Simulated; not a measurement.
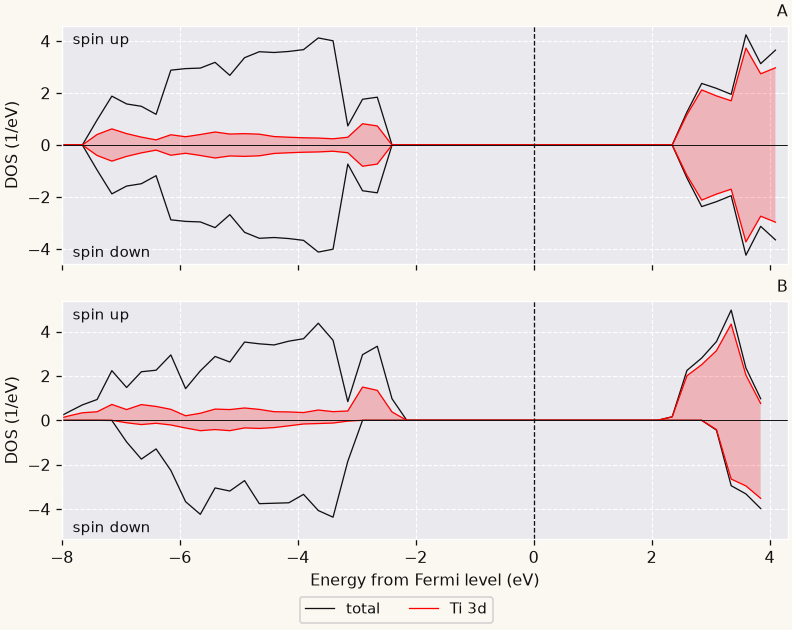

Spin-resolved densities of states of TiClO, space group Pmmn, 6 atoms in the cell, in two magnetic states on the same cell (spin down negative; each from its own Fermi level). Level of theory: DFT with r2SCAN, PAW plane waves, Ueff = 6.54 eV on Ti d, spin-polarised, 6×6×3 k mesh, 500 eV cutoff, Gaussian smearing of 0.17 eV.

Question: Which panel is which state: ferromagnetic and antiferromagnetic?

Answer: A is antiferromagnetic (net moment 0.0 μB, local moments 2.2 μB in all, gap 5.10 eV); B is ferromagnetic (net moment 2.0 μB, local moments 2.2 μB in all, gap 4.77 eV). Unequal spin channels mark a net moment; equal ones mean that moments cancel or are absent.

Question: Which of these states is lowest in energy?

Answer: The two lowest lie within 1 meV an atom, the ferromagnetic one lower, which is too close to call at this level.

The atoms aren't at rest in this cell (largest force 2.6 eV/Å), so the relaxed material can differ.

Time and hardware: of two timed runs behind this (inputs of 6 atoms), the shorter took 59 s of wall time and the longer 60 s, on one thread (processor not recorded). The program was a development build.
